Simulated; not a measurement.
# LuCuS₂: conductivity and thermopower by direction

LuCuS₂, trigonal, space group P3m1 (No. 156), a = 3.799 Å and c = 5.989 Å. The plot compares the c axis with directions perpendicular to it, at 300 K. The bands were computed in the unnamed code with LDA on 18 × 18 × 10 k-points. Transport follows from them with one relaxation time τ for all states and with bands that stay as they are when carriers are added. The cell was relaxed with PBEsol.

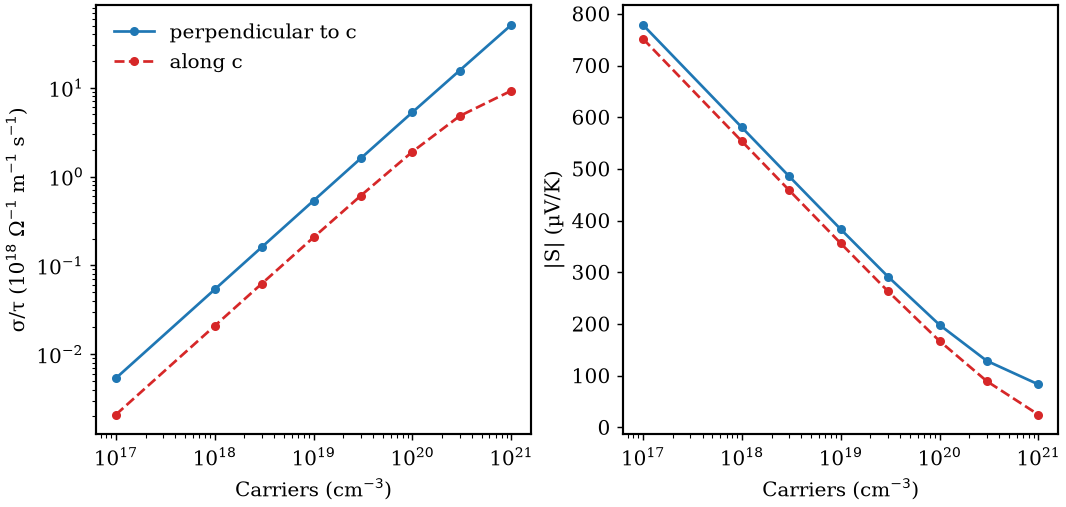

At 10²⁰ electrons per cm³ σ/τ is 2.8 times as large perpendicular to c as along it, while |S| differs by 31 µV/K (198 perpendicular to c, 167 along it). The ratio is that of σ/τ; a relaxation time that depends on direction would change it. Whether LuCuS₂ takes this structure at room conditions isn't tested here.

Measured cost of this study's runs, whether or not they are used above (unnamed code, LDA, LuCuS2, 4 atoms, k-mesh 9×9×6, cutoff 420 eV), all on 2 threads of AMD EPYC 9R45 (Zen 5), shared host:

| run | dense mesh | wall time |
| --- | --- | --- |
| SCF | – | 3.1 s |
| SCF, dense-mesh levels and bands, from a saved state | 18×18×10 | 12 s |
| SCF and states at listed k-points, from a saved state | – | 6.9 s |
